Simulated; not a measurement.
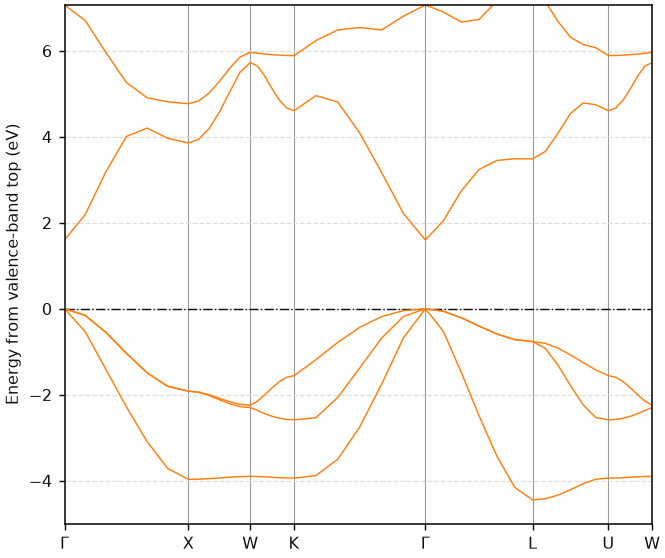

Band structure. Energies are counted from the top of the valence band. The path runs straight from each named point to the next. The path has few k points, so lines between them are rough.

System: zincblende CdS, space group F-43m, 2 atoms in the primitive cell.

```cif
data_structure
_symmetry_space_group_name_H-M 'P 1'
_symmetry_Int_Tables_number 1
_cell_length_a 4.1246
_cell_length_b 4.1246
_cell_length_c 4.1246
_cell_angle_alpha 60.000
_cell_angle_beta 60.000
_cell_angle_gamma 60.000
_cell_volume 49.62
loop_
_atom_site_label
_atom_site_type_symbol
_atom_site_fract_x
_atom_site_fract_y
_atom_site_fract_z
_atom_site_occupancy
Cd1 Cd 0.00000 0.00000 0.00000 1
S1 S 0.75000 0.75000 0.75000 1
```

r2SCAN, all-electron LAPW, no spin polarisation, no spin-orbit coupling, 8×8×8 k mesh, Fermi-Dirac smearing of 0.05 eV.

Is there a gap? Give its size, its kind and where the band edges lie.

The material is gapped. The gap along this path is 1.60 eV and direct: both edges lie at Γ.

How much do the top valence band and the lowest conduction band disperse along the path?

The top valence band spans 2.2 eV and the lowest conduction band 4.1 eV.

LDA, GGA and most meta-GGA functionals understate gaps. The usual form of CdS is wurtzite, though both occur.

Cost: the r2SCAN band structure behind this (2 atoms in its input) took 16 s of wall time on one thread of Arm Neoverse V2, with a peak memory of 0.33 GiB. Command: `dft run input.yaml --threads 1 --pin off --max-ram 3072MiB --backend cpu --events-out ev --progress --plain --runs-dir out`. The host was shared, so the time is rough. The program was a development build.
